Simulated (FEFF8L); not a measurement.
# Fine structure above the Al K edge of EuAl₂Ge₂

EuAl₂Ge₂, trigonal, space group P3̄m1 (No. 164); a = 4.214 Å and c = 7.320 Å. The EXAFS of the Al atoms was computed with FEFF from the structure: scattering paths within 5.2 Å, amplitude factor 0.9. Left: the oscillations, weighted by k². Right: the size of their Fourier transform over k from 3 to 11.5 1/Å. Ticks at the foot mark the neighbours' distances.

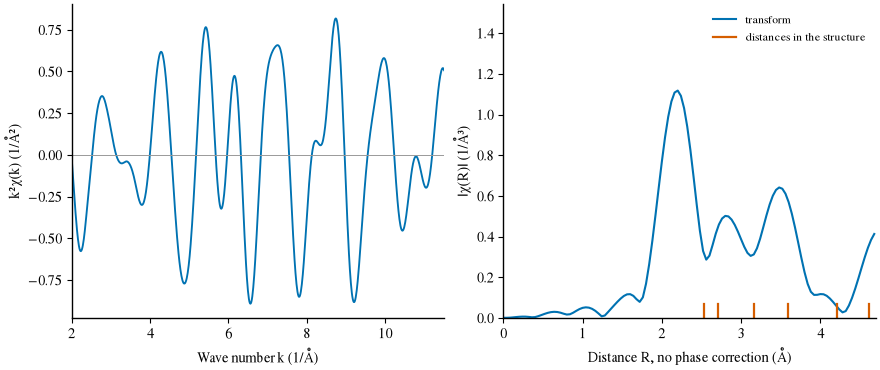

The nearest neighbours are three Ge at 2.53 Å, one Ge at 2.71 Å, three Al at 3.17 Å and three Eu at 3.60 Å. The transform's peaks needn't stand at these distances: no phase correction is made, shells interfere, scattering over several neighbours adds peaks of its own, and a heavy neighbour alone can give two peaks. The damping is that of 20 K in a Debye model with an assumed Debye temperature of 250 K. As all pairs share one Debye temperature, stiff bonds come out too soft and soft ones too stiff.

The run (FEFF8L, EXAFS paths, EuAl2Ge2, core hole full) took 8.6 s on 1 thread of Arm Neoverse V1, shared host.
